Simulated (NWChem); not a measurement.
# PBE0/3-21G run of C2H5F (SMILES CCF)

We compute a geometry optimisation of C2H5F. 

Program for the calculation: NWChem 7.3.0.

1 further run of the same task is left out (set aside as unsound or not needed).

**Measured values to compare with.**

From NIST CCCBDB, for the gas: dipole moment 1.96 D.

How close the calculation comes is told below.

## 1. Starting point

C2H5F: 8 atoms, total charge 0, spin state singlet. As SMILES, `CCF`. The coordinates come from a PBE0-D4/def2-TZVP relaxation. The run starts from this shape.

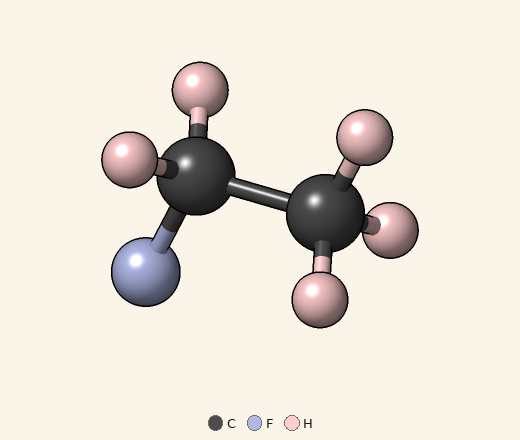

The structure, seen from a chosen angle (carbon dark grey, fluorine light blue, hydrogen pink).

## 2. A structure relaxation at PBE0/3-21G

Contents of c2h5f.xyz:

```xyz
8
C2H5F optimise
C     -0.431700     0.566900    -0.264600
C      0.378400    -0.599100     0.230500
F      1.663300    -0.186400     0.546500
H     -1.443900     0.237400    -0.512600
H      0.018600     0.998500    -1.160400
H     -0.500300     1.343000     0.499800
H      0.464000    -1.381500    -0.529800
H     -0.056300    -1.036000     1.134800
```

Contents of c2h5f.nw:

```
start c2h5f
title "C2H5F optimise"
memory stack 880 mb heap 220 mb global 1100 mb
geometry
  load c2h5f.xyz
end
basis spherical bse
  * library 3-21G
end
dft
  xc pbe0
  mult 1
  grid fine
  convergence energy 1e-08
  maxiter 100
  mulliken
  noprint "final vectors analysis"
end
driver
  tight
  maxiter 40
end
task dft optimize
task dft frequencies
```

Command:

```console
$ nwchem c2h5f.nw > c2h5f.out
```

Output:

```text
[...]
 Group name             Cs
[...]
          Wavefunction type:  closed shell.
          No. of atoms     :     8
          No. of electrons :    26
[...]
          Charge           :     0
          Spin multiplicity:     1
[...]
          AO basis - number of functions:    37
[...]
              XC Information
              --------------
                         PBE0 Method XC Functional
                     Hartree-Fock (Exact) Exchange  0.250
          PerdewBurkeErnzerhof Exchange Functional  0.750
            Perdew 1991 LDA Correlation Functional  1.000 local
           PerdewBurkeErnz. Correlation Functional  1.000 non-local
[...]
 d= 0,ls=0.0,diis     1   -177.8346671025 -2.57D+02  2.59D-02  4.74D-01     0.4
[...]
         Total DFT energy =     -177.887474557391
[...]
  wavefunction    = closed shell
[...]
@    0    -177.88747456  0.0D+00  0.02802  0.00567  0.00000  0.00000      2.6
[...]
         Total DFT energy =     -177.888666029150
[...]
@    1    -177.88874820 -1.3D-03  0.00319  0.00071  0.01797  0.05494      6.7
[...]
@    6    -177.88880169 -9.0D-09  0.00001  0.00000  0.00008  0.00020     16.9
[...]
         Total DFT energy =   -177.888801693866
[...]
@    7    -177.88880169 -1.4D-09  0.00000  0.00000  0.00003  0.00008     18.1
[...]
         Total DFT energy =     -177.888801694492
[...]
         Total DFT energy =   -177.888801694492
[...]
                         DFT ENERGY GRADIENTS
    atom               coordinates                        gradient
                 x          y          z           x          y          z
   1 C       0.515924   2.232718   0.000000    0.000001  -0.000002   0.000000
   2 C      -1.044012  -0.176583   0.000000    0.000007  -0.000005   0.000000
   3 F       0.598081  -2.292730   0.000000   -0.000001   0.000002   0.000000
   4 H      -0.720740   3.891471   0.000000   -0.000002  -0.000001   0.000000
   5 H       1.723049   2.296870  -1.677838   -0.000001   0.000002  -0.000000
   6 H       1.723049   2.296870   1.677838   -0.000001   0.000002   0.000000
   7 H      -2.254571  -0.256057  -1.680440   -0.000002   0.000001   0.000001
   8 H      -2.254571  -0.256057   1.680440   -0.000002   0.000001  -0.000001
[...]
@    8    -177.88880169 -6.3D-10  0.00000  0.00000  0.00002  0.00004     19.2
[...]
      Optimization converged
[...]
@    8    -177.88880169 -6.3D-10  0.00000  0.00000  0.00002  0.00004     19.2
[...]
 d= 0,ls=0.0,diis     2   -177.8888016967  6.54D-12  2.09D-07  2.32D-10    20.3
         Total DFT energy =     -177.888801696705
      One electron energy =     -399.411044036686
           Coulomb energy =      165.937758746960
    Exchange-Corr. energy =      -22.919314540585
 Nuclear repulsion energy =       78.503798133605
[...]
      Total Density - Mulliken Population Analysis
     ---------------------------------------------
    Atom       Charge   Shell Charges
 -----------   ------   -------------------------------------------------------
    1 C    6     6.69   1.99  0.36  1.68  1.14  1.51
    2 C    6     6.11   1.99  0.38  1.59  1.01  1.14
    3 F    9     9.31   1.98  0.45  2.47  1.55  2.86
    4 H    1     0.78   0.46  0.32
    5 H    1     0.76   0.46  0.30
    6 H    1     0.76   0.46  0.30
    7 H    1     0.79   0.48  0.31
    8 H    1     0.79   0.48  0.31
[...]
 Zero-Point correction to Energy  =   43.429 kcal/mol  (  0.069208 au)
 Thermal correction to Energy     =   45.842 kcal/mol  (  0.073054 au)
 Thermal correction to Enthalpy   =   46.435 kcal/mol  (  0.073998 au)
 Total Entropy                    =   63.071 cal/mol-K
   - Translational                =   37.516 cal/mol-K (mol. weight =  48.0375)
   - Rotational                   =   22.311 cal/mol-K (symmetry #  =        1)
   - Vibrational                  =    3.244 cal/mol-K
 Cv (constant volume heat capacity) =   11.475 cal/mol-K
   - Translational                  =    2.979 cal/mol-K
   - Rotational                     =    2.979 cal/mol-K
   - Vibrational                    =    5.516 cal/mol-K
[...]
 Normal Eigenvalue ||           Projected Infra Red Intensities
  Mode   [cm**-1]  || [atomic units] [(debye/angs)**2] [(KM/mol)] [arbitrary]
 ------ ---------- || -------------- ----------------- ---------- -----------
    1       -0.000 ||    0.001264           0.029         1.232       1.111
    2       -0.000 ||    0.002186           0.050         2.131       1.922
    3        0.000 ||    0.000021           0.000         0.020       0.018
    4        0.000 ||    0.000343           0.008         0.334       0.301
    5        0.000 ||    0.001195           0.028         1.165       1.050
    6        0.000 ||    0.002406           0.056         2.346       2.115
    7      260.361 ||    0.000643           0.015         0.627       0.565
    8      376.557 ||    0.006165           0.142         6.010       5.419
    9      851.615 ||    0.002560           0.059         2.495       2.250
   10      916.398 ||    0.004350           0.100         4.241       3.824
   11     1086.025 ||    0.036704           0.847        35.781      32.261
   12     1162.009 ||    0.029735           0.686        28.987      26.136
   13     1205.380 ||    0.004672           0.108         4.554       4.106
   14     1338.134 ||    0.001278           0.029         1.246       1.123
[...]
```

It took 64 s on 1 thread of Intel Xeon Platinum 8259CL at 2.50GHz (Skylake/Cascade Lake), shared host; peak memory 0.12 GiB.

The path in brief:

| step | energy from the first frame kept (eV) |
| --- | --- |
| 0 | 0.0000 |
| 1 | -0.0347 |
| 2 | -0.0359 |
| 3 | -0.0361 |
| 4 | -0.0361 |
| 5 | -0.0361 |
| 6 | -0.0361 |
| 7 | -0.0361 |
| 8 | -0.0361 |

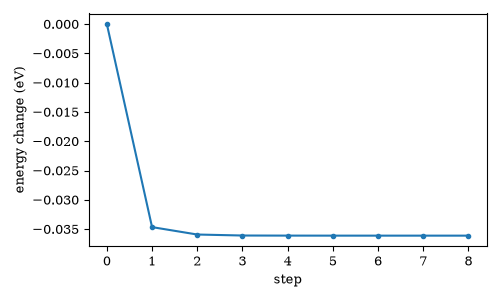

Energy along the run.

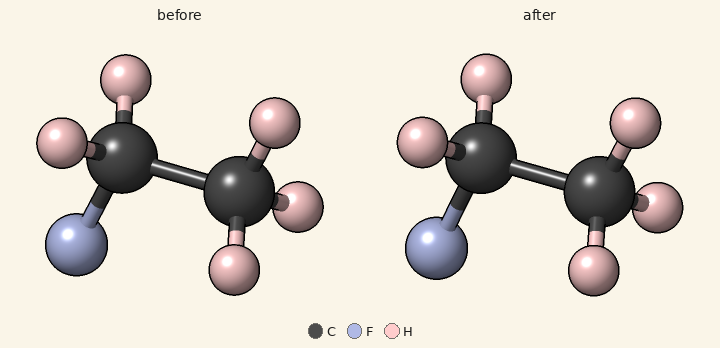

Before and after, at one scale.

After the run. Bond lengths: C1–C2 1.519 Å, C2–F3 1.417 Å, C1–H4 1.095 Å, C1–H5 1.094 Å, C1–H6 1.094 Å, C2–H7 1.097 Å, C2–H8 1.097 Å. Some angles: C1–C2–F3 109.3°, C1–C2–H7 110.5°, C1–C2–H8 110.5°, F3–C2–H7 109.1°, F3–C2–H8 109.1°, C2–C1–H4 110.4°, C2–C1–H5 110.1°, C2–C1–H6 110.1°, H7–C2–H8 108.3°, H4–C1–H5 108.9°.

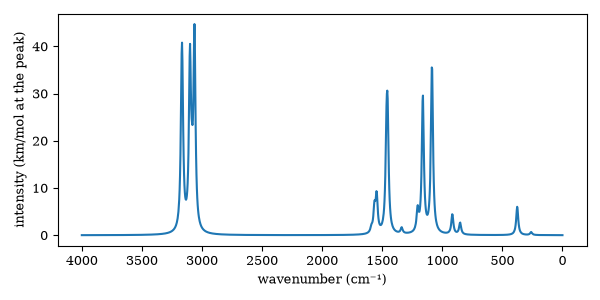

Harmonic infrared spectrum, unscaled, lines broadened by 10 cm⁻¹.

## 3. What came out

At PBE0/3-21G:

```
                   quantity          value
    total energy at the end  -177.88880 Eh
              dipole moment         1.89 D
 lowest harmonic wavenumber       260 cm⁻¹
highest harmonic wavenumber      3168 cm⁻¹
          zero-point energy   181.7 kJ/mol
```

At the final geometry: Bond lengths: C1–C2 1.519 Å, C2–F3 1.417 Å, C1–H4 1.095 Å, C1–H5 1.094 Å, C1–H6 1.094 Å, C2–H7 1.097 Å, C2–H8 1.097 Å. Some angles: C1–C2–F3 109.3°, C1–C2–H7 110.5°, C1–C2–H8 110.5°, F3–C2–H7 109.1°, F3–C2–H8 109.1°, C2–C1–H4 110.4°, C2–C1–H5 110.1°, C2–C1–H6 110.1°, H7–C2–H8 108.3°, H4–C1–H5 108.9°. All 18 modes are real, so the shape is a minimum at this level. The optimisation took 9 steps and changed the energy by -0.036 eV. Experiment gives 1.96 D for the dipole moment (NIST CCCBDB), so the computed value is 0.07 D (4 %) too low.
